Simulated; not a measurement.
# Geometry relaxation, with input and output: W4AuSi8 (part 1 of 2)

- system: W4AuSi8 (slab, 13 atoms in the cell)
- method: DFT PBEsol, scalar-relativistic, plane waves, PAW, no spin polarisation

The structure derives from an entry of the Crystallography Open Database. The input holds or restrains some coordinates. Forces given for the steps count only the free coordinates. It belongs to a series of runs on one base structure; here: Au over the place (1/4, 0/4) of the surface cell, its height relaxed. Figures and captions count atoms from 1; the log counts them from 0 in places.

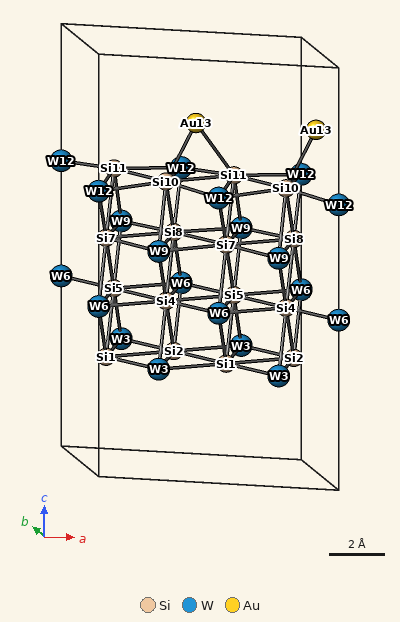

Fig. 1: The structure as given in the input (ball-and-stick view of the 2 × 1 repeat of the cell, with the vacuum cut short, seen slightly off an axis; atoms are numbered from 1 in the order of the input). An atom can appear more than once, as a periodic image.

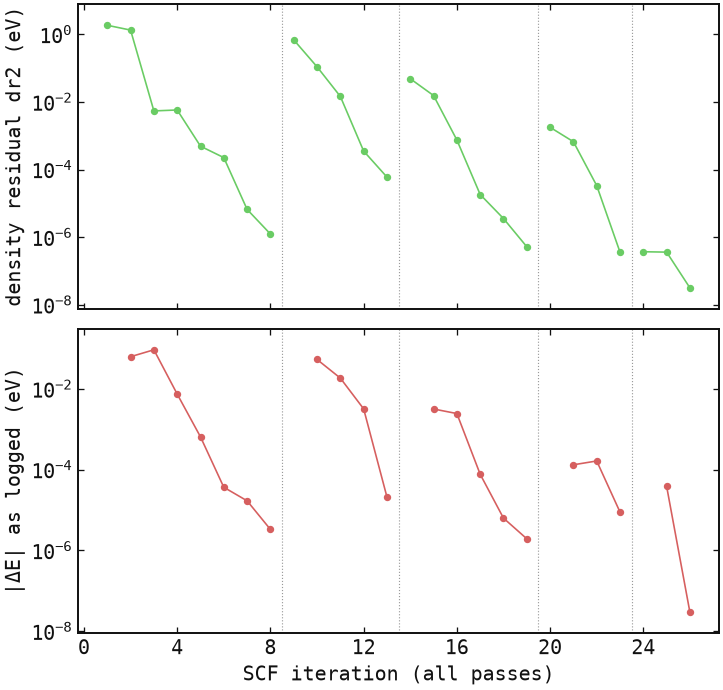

Fig. 2: Convergence of the self-consistent field: density residual dr2 and size of the energy change against the SCF iteration. The dotted lines part the SCF passes of the relaxation: geometry steps, rejected trials and re-solves on a re-selected basis. The 5 passes take 3 to 8 iterations each, 26 in all.

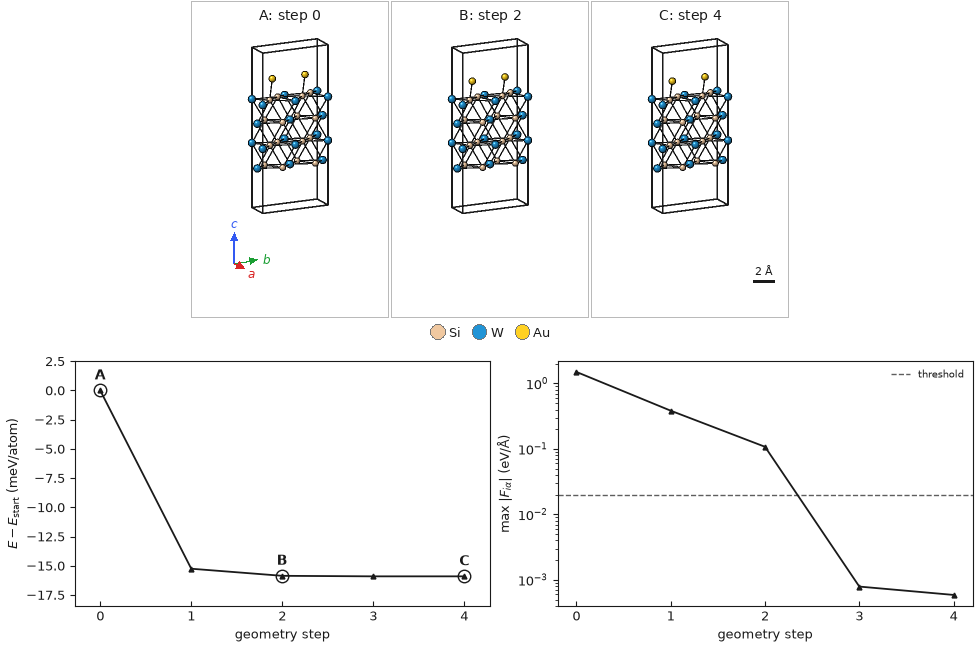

Fig. 3: Frames of the restrained relaxation (ball-and-stick view of the 1 × 2 repeat of the cell, with the vacuum cut short, seen slightly off an axis) above the curves, on which the letters mark them (the first geometry is step 0 here and step 1 in the log).

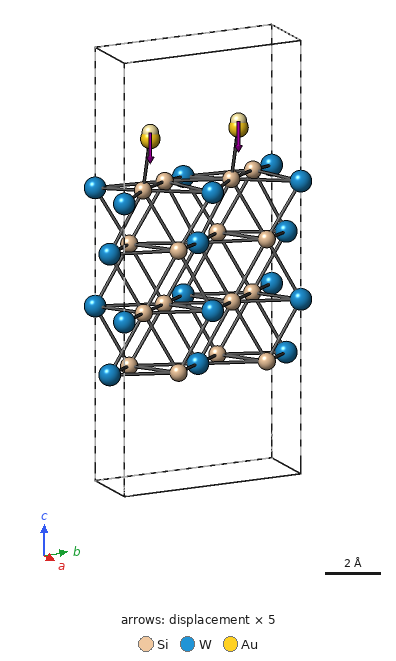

Fig. 4: Start (faint) and end (solid) with the displacements as pink arrows, magnified 5 times (ball-and-stick view of the 1 × 2 repeat of the cell, with the vacuum cut short, seen slightly off an axis). The largest move is that of Au13, 0.24 Å. Si and W stay in place. The lattice vectors keep their values. Distances before and after: Si10–Au13 2.564 → 2.353 Å, Si11–Au13 2.914 → 2.730 Å. Among the angles that change: Si10–Au13–Si11 57.5° → 62.4°. Over 4 geometry steps the energy falls by 15.9 meV per atom. The largest force component goes from 1.5 to 0.00059 eV/Å. (Atoms are counted from 1 in the order of the input.)

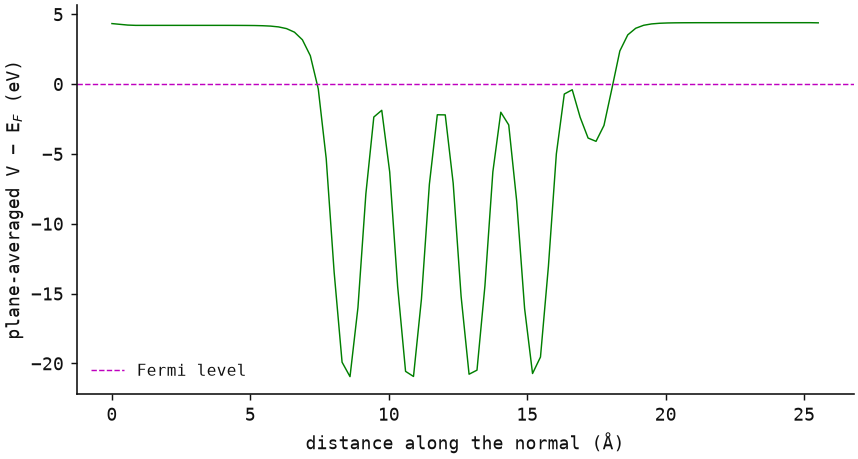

Fig. 5: Plane average of the electrostatic potential energy of an electron across the cell, from the Fermi level. The vacuum level lies 4.39 eV above the Fermi level on the upper side and 4.20 eV on the lower.

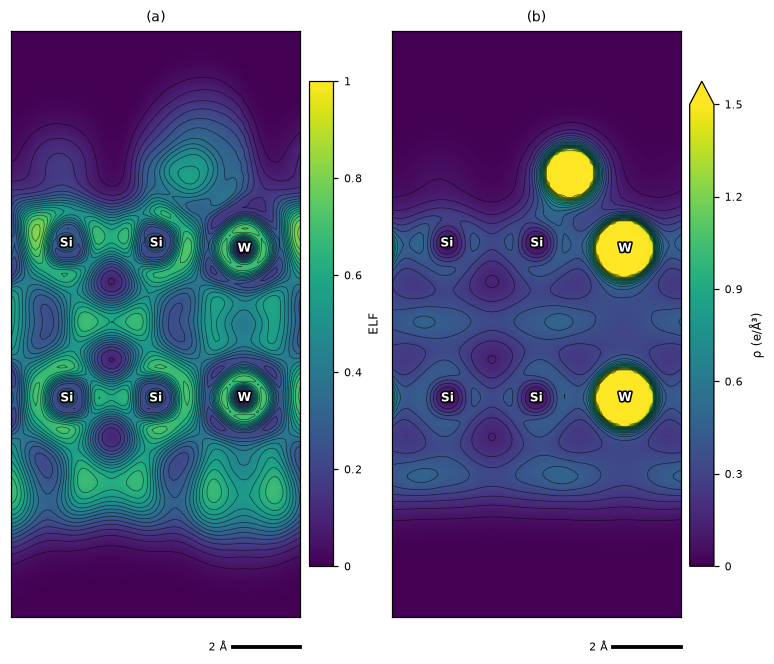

Fig. 6: (a) electron localisation function; (b) valence charge density (pseudo) on the (110) plane of the calculation cell, a cut from vacuum to vacuum. Atoms in the plane: Si and W. Si–W (2.61 Å): ρ is about 0.42 e/Å³ halfway; the ELF is about 0.45 at the midpoint. Si–W (2.61 Å): ρ at the midpoint is about 0.42 e/Å³; the ELF is about 0.45 at the midpoint. Si–Si (2.62 Å): ρ at the midpoint is about 0.33 e/Å³, a local maximum along the line; the ELF peaks at about 0.65 between the atoms. The density dies away to nearly zero in the vacuum. The strong features right at W lie inside the PAW spheres (semicore, d or f shells) and say nothing about bonding. The fields are those of the smooth PAW valence density.

These pictures come from the run below.

### The input
```yaml
crystal:
  lattice:
    - [4.5290183165, 0.0, 0.0]
    - [-2.2645091583, 3.9078662618, 0.0]
    - [0.0, 0.0, 25.7935274748]
  atoms:
    - { symbol: Si, position: [0.1655010553, 0.3310021106, 0.3295400371] }
    - { symbol: Si, position: [0.8344989447, 0.6689978894, 0.3295400371] }
    - { symbol: W, position: [0.5, 0.0, 0.3295400371] }
    - { symbol: Si, position: [0.6655010553, 0.3310021106, 0.417333735] }
    - { symbol: Si, position: [0.3344989447, 0.6689978894, 0.417333735] }
    - { symbol: W, position: [0.0, 0.0, 0.417333735] }
    - { symbol: Si, position: [0.166012576, 0.3320251519, 0.5057372137] }
    - { symbol: Si, position: [0.833987424, 0.6679748481, 0.5057372137] }
    - { symbol: W, position: [0.5, 0.0, 0.5038736388] }
    - { symbol: Si, position: [0.6614332966, 0.3228665932, 0.5945089737] }
    - { symbol: Si, position: [0.3385667034, 0.6771334068, 0.5945089737] }
    - { symbol: W, position: [0.0, 0.0, 0.5880120847] }
    - { symbol: Au, position: [0.9114332966, 0.3228665932, 0.6836786308] }
basis:
  ecutwfc: 420
kpoints:
  mp_grid: { grid: [7, 7, 1] }
hamiltonian:
  xc: pbesol
scf:
  occupations: { method: gaussian, width: 0.1 }
output:
  forces: true
  eigenvalues: true
  write_density: true
  write_potential: true
  elf: true
  volumetric_format: npy
relax:
  adjacent_minimum: "off"
  f_tol: 0.02
  max_steps: 25
  constraints:
    - { sites: [0, 1, 2, 3, 4, 5, 6, 7, 8, 9, 10, 11] }
    - { site: 12, fix: xy }
efield:
  axis: 3
  dipole_correction: true
  ramp_width: 0.04
```

Command:
```bash
dft run input.yaml --threads 2 --pin off --max-ram 5120MiB --backend cpu --events-out ev --progress --plain --runs-dir out
```

### Output
```
Engine: dft, aarch64-unknown-linux-gnu
Pseudopotentials: kind: paw
Pseudopotential: Si, paw, valence charge 4, recommended cutoff 420 eV (normal), Si.paw
Pseudopotential: W, paw, valence charge 14, recommended cutoff 420 eV (normal), W.paw
Pseudopotential: Au, paw, valence charge 19, recommended cutoff 420 eV (normal), Au.paw
Functional definition: PBEsol
  exchange = pbesol_x
  correlation = pbesol_c
Crystal: 13 atoms, lattice volume = 456.514 Å³
Basis set: ecut = 420 eV, 8917 PW (Γ), exchange–correlation on 64×64×360 points (8 copies of the dense FFT grid, shifted against one another)
Bands: 67, of which v1, the nominal top of the filled ones, is band 54 counted from 1 (53 counted from 0)
Symmetry: 1 space group operations
Space group: P1 (ITA 1), of the structure as read, at distance tolerance 7.7e-5 Å
k-points: 25 of 49 (time reversal used)
Non-local potential: Si, projectors of the file, l = 0: 2, l = 1: 2, l = 2: 2
Non-local potential: W, projectors of the file, l = 0: 3, l = 1: 2, l = 2: 2, l = 3: 1
Non-local potential: Au, projectors of the file, l = 0: 3, l = 1: 2, l = 2: 2, l = 3: 1
PAW form: soft (Blöchl's): semilocal exchange-correlation on the pseudo side does not see the compensation charge
PAW frozen core: Si, regenerated for the run's functional, and the local potential with it (the file was generated under x = pbe(κ = 0.804, μ = 0.2195149727645171), c = pbe(β = 0.06672455060314922))
PAW frozen core: W, regenerated for the run's functional, and the local potential with it (the file was generated under x = pbe(κ = 0.804, μ = 0.2195149727645171), c = pbe(β = 0.06672455060314922))
PAW frozen core: Au, regenerated for the run's functional, and the local potential with it (the file was generated under x = pbe(κ = 0.804, μ = 0.2195149727645171), c = pbe(β = 0.06672455060314922))
PAW one-centre angular grid: Si, 110 points (default); XC on 64 Gauss nodes
PAW one-centre angular grid: W, 590 points (default); XC on 64 Gauss nodes
PAW one-centre angular grid: Au, 590 points (default); XC on 64 Gauss nodes
Initial density: superposition of atomic densities (neutral atoms: chi_scale 0, normalization atom), corrected by the library's trained network
Initial wavefunctions: pseudopotential atomic-orbital guess
Functional: x = pbesol(κ = 0.804, μ = 0.12345679012345678), c = pbesol(β = 0.046)
SCF iter   1: F=—  HF=-59004.323262 eV  |F-HF|=—  |Δ(HF+E_count)|=         —  Δρ=7.10e-3  dr2=1.86e0  ethr=1.77e-3  p=-0.043 e·Å  D=-1.71e-2 V/Å  ΔV_dip=0.44 eV  dr2_dipole=3.30e-5  V_vac-E_F(+/−)=4.84/4.40 eV  ⟨swp⟩=11.3  Hψ=10244  notcnv=0
efield: sawtooth ramp at fractional position 0.9866 (placed from the atoms, in the widest stretch of the axis that holds none; the zero of the levels goes with the place), width 0.0400; the density the first Hamiltonian is built on has a dipole p = -0.043 e·Å; the dipole correction subtracts the counter field D = -1.71e-2 V/Å, which shifts the + side's vacuum level by +0.44 eV against the − side's; the planar-averaged density in the ramp window peaks in size at 3.6e-5 e/Å³
preconditioner: auto → LDOS  [metal: Δε(μ)=0.010 eV  Ē_g=6.726 eV  σ=0.100 eV  W_gap=0.05  n_scr=82 (ndim 8)  ℏωp=14.2 eV  f_vac=0.515  D(μ)=4.77/eV (n_scr^D=10)  β→1.0]
SCF iter   2: F=—  HF=-59004.260561 eV  |F-HF|=—  |Δ(HF+E_count)|=   6.27e-2  Δρ=5.34e-3  dr2=1.34e0  ethr=1.74e-3  p=-0.046 e·Å  D=-1.83e-2 V/Å  ΔV_dip=0.47 eV  dr2_dipole=3.94e-2  V_vac-E_F(+/−)=4.55/4.08 eV  ⟨swp⟩=3.2  Hψ=2666  notcnv=0  defer=167
SCF iter   3: F=—  HF=-59004.167600 eV  |F-HF|=—  |Δ(HF+E_count)|=   9.30e-2  Δρ=8.35e-4  dr2=5.44e-3  ethr=1.26e-3  p=-0.038 e·Å  D=-1.50e-2 V/Å  ΔV_dip=0.39 eV  dr2_dipole=5.48e-4  V_vac-E_F(+/−)=4.66/4.28 eV  ⟨swp⟩=2.1  Hψ=1894  notcnv=0  defer=167
SCF iter   4: F=—  HF=-59004.175043 eV  |F-HF|=—  |Δ(HF+E_count)|=   7.44e-3  Δρ=5.22e-4  dr2=5.80e-3  ethr=5.08e-6  p=-0.037 e·Å  D=-1.47e-2 V/Å  ΔV_dip=0.38 eV  dr2_dipole=5.49e-7  V_vac-E_F(+/−)=4.64/4.26 eV  ⟨swp⟩=3.2  Hψ=3800  notcnv=0  defer=150
SCF iter   5: F=—  HF=-59004.174395 eV  |F-HF|=—  |Δ(HF+E_count)|=   6.48e-4  Δρ=2.12e-4  dr2=4.92e-4  ethr=5.08e-6  p=-0.041 e·Å  D=-1.61e-2 V/Å  ΔV_dip=0.41 eV  dr2_dipole=3.55e-5  V_vac-E_F(+/−)=4.65/4.23 eV  ⟨swp⟩=2.0  Hψ=2135  notcnv=0  defer=150
SCF iter   6: F=—  HF=-59004.174358 eV  |F-HF|=—  |Δ(HF+E_count)|=   3.66e-5  Δρ=9.48e-5  dr2=2.26e-4  ethr=4.60e-7  p=-0.041 e·Å  D=-1.62e-2 V/Å  ΔV_dip=0.42 eV  dr2_dipole=6.56e-6  V_vac-E_F(+/−)=4.64/4.22 eV  ⟨swp⟩=2.7  Hψ=2827  notcnv=0  defer=150
iter 7 did not close the SCF: its close was put off until two iterations running show no level that it waits for move by more than its bar (scf_convergence_deferred on its scf_iter line)
SCF iter   7: F=-59004.174342 eV  HF=-59004.174341 eV  |F-HF|=6.85e-7  |Δ(HF+E_count)|=   1.69e-5  Δρ=2.88e-5  dr2=6.63e-6  ethr=9.35e-9  p=-0.041 e·Å  D=-1.64e-2 V/Å  ΔV_dip=0.42 eV  dr2_dipole=2.59e-8  V_vac-E_F(+/−)=4.64/4.22 eV  ⟨swp⟩=28.9  Hψ=21156  notcnv=0
SCF iter   8: F=-59004.174345 eV  HF=-59004.174345 eV  |F-HF|=1.66e-7  |Δ(HF+E_count)|=   3.31e-6  Δρ=8.57e-6  dr2=1.24e-6  ethr=6.19e-9  p=-0.042 e·Å  D=-1.65e-2 V/Å  ΔV_dip=0.43 eV  dr2_dipole=3.28e-9  V_vac-E_F(+/−)=4.64/4.21 eV  ⟨swp⟩=15.8  Hψ=17134  notcnv=0
SCF 1 converged in 8 iterations: F = -59004.174345 eV  dr2 = 1.24e-6
  greatest PAW one-centre occupation: 1.001 electrons in one spin orbital (limit 2), on the Au atom at site 12 (counted from 0), in its partial waves of l = 0
relax step   1: F+E_penalty+E_count = -59004.17434455 eV  Δ(F+E_penalty+E_count) = +0.000e0 eV  max|allowed force component| = 1.502e0 eV/Å  Δτ_max = 0.0000 Å  (8 SCF iters, dr2 threshold 1.00e-5 eV, accepted)
Initial density: handed on by an earlier stage of this run
Initial wavefunctions: those handed on with the density
iter 1 solved again at ethr=7.15e-4 eV; its pass at ethr=3.10e-3 eV (dr2=7.65e-1 eV) is discarded
SCF iter   1: F=—  HF=-59004.447921 eV  |F-HF|=—  |Δ(HF+E_count)|=         —  Δρ=6.91e-3  dr2=6.90e-1  ethr=7.15e-4  p=-0.042 e·Å  D=-1.65e-2 V/Å  ΔV_dip=0.43 eV  dr2_dipole=2.57e-1  V_vac-E_F(+/−)=4.61/4.19 eV  ⟨swp⟩=1.8  Hψ=5872  notcnv=0  defer=162
efield: sawtooth ramp at fractional position 0.9866 (handed on by an earlier solve), width 0.0400; the density the first Hamiltonian is built on has a dipole p = -0.042 e·Å; the dipole correction subtracts the counter field D = -1.65e-2 V/Å, which shifts the + side's vacuum level by +0.43 eV against the − side's; the planar-averaged density in the ramp window peaks in size at 3.7e-6 e/Å³
preconditioner: auto → LDOS  [metal: Δε(μ)=0.032 eV  Ē_g=6.797 eV  σ=0.100 eV  W_gap=0.18  n_scr=82 (ndim 8)  ℏωp=14.2 eV  f_vac=0.522  D(μ)=6.11/eV (n_scr^D=12)  β→1.0]
SCF iter   2: F=—  HF=-59004.394314 eV  |F-HF|=—  |Δ(HF+E_count)|=   5.36e-2  Δρ=4.24e-3  dr2=1.10e-1  ethr=6.44e-4  p=-0.019 e·Å  D=-7.56e-3 V/Å  ΔV_dip=0.20 eV  dr2_dipole=7.49e-4  V_vac-E_F(+/−)=4.40/4.21 eV  ⟨swp⟩=2.8  Hψ=2479  notcnv=0  defer=162
SCF iter   3: F=—  HF=-59004.375837 eV  |F-HF|=—  |Δ(HF+E_count)|=   1.85e-2  Δρ=1.40e-3  dr2=1.46e-2  ethr=1.03e-4  p=-0.022 e·Å  D=-8.58e-3 V/Å  ΔV_dip=0.22 eV  dr2_dipole=8.16e-7  V_vac-E_F(+/−)=4.43/4.21 eV  ⟨swp⟩=2.8  Hψ=3341  notcnv=0  defer=164
SCF iter   4: F=—  HF=-59004.372636 eV  |F-HF|=—  |Δ(HF+E_count)|=   3.20e-3  Δρ=1.81e-4  dr2=3.53e-4  ethr=1.36e-5  p=-0.022 e·Å  D=-8.59e-3 V/Å  ΔV_dip=0.22 eV  dr2_dipole=1.70e-5  V_vac-E_F(+/−)=4.43/4.21 eV  ⟨swp⟩=2.9  Hψ=2874  notcnv=0  defer=164
SCF iter   5: F=-59004.372584 eV  HF=-59004.372615 eV  |F-HF|=3.02e-5  |Δ(HF+E_count)|=   2.10e-5  Δρ=7.91e-5  dr2=6.00e-5  ethr=9.35e-8  p=-0.022 e·Å  D=-8.74e-3 V/Å  ΔV_dip=0.23 eV  dr2_dipole=1.29e-5  V_vac-E_F(+/−)=4.43/4.21 eV  ⟨swp⟩=27.8  Hψ=22017  notcnv=0
SCF 2 converged in 5 iterations: F = -59004.372584 eV  dr2 = 6.00e-5
relax step   2: F+E_penalty+E_count = -59004.37258439 eV  Δ(F+E_penalty+E_count) = -1.982e-1 eV  max|allowed force component| = 3.839e-1 eV/Å  Δτ_max = 0.1950 Å  (5 SCF iters, dr2 threshold 1.00e-4 eV, accepted)
```

Time and hardware: the PBEsol relaxation behind this (13 atoms in its input) took 4.1 min (wall time) on 2 threads of Arm Neoverse V2, with a peak memory of 1.1 GiB. The host was shared, and the program was a development build.
